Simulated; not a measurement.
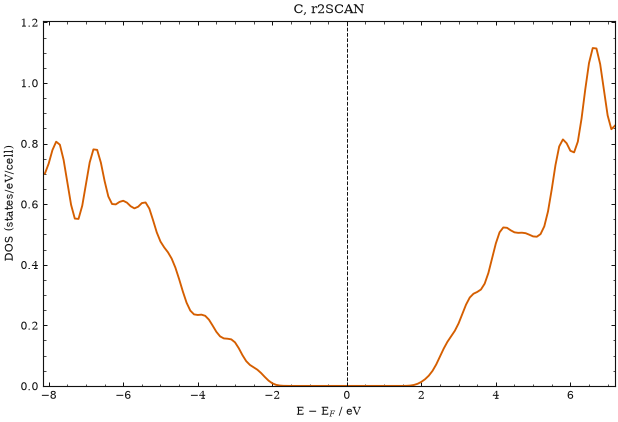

Density of states. Energies are counted from the Fermi level. The DOS curve is built from the levels of the k mesh with Gaussians 0.55 eV wide, which also blur the band edges; ripples of that width can come from the mesh.

System: diamond-type C, space group Fd-3m (No. 227), 2 atoms in the primitive cell.

```xyz
2
Lattice="0.0000 1.7834 1.7834 1.7834 0.0000 1.7834 1.7834 1.7834 0.0000" Properties=species:S:1:pos:R:3 pbc="T T T"
C     2.6751    2.6751    2.6751
C     1.7834    1.7834    1.7834
```

Method: r2SCAN, all-electron LAPW, no spin polarisation, no spin-orbit coupling, 13×13×13 k mesh.

Question: Metal or insulator, going by the density of states?

Answer: There is a gap; over the k points computed it is 4.35 eV (indirect; the smallest direct gap on the k mesh is 5.87 eV).

LDA, GGA and most meta-GGA functionals understate gaps. Diamond is metastable; the stable form of carbon is graphite.

Run time: the r2SCAN band structure behind this (2 atoms in its input) took 8.5 s of wall time on one thread of Arm Neoverse V1, with a peak memory of 0.26 GiB. The host was shared, so the time is rough. The program was a development build.
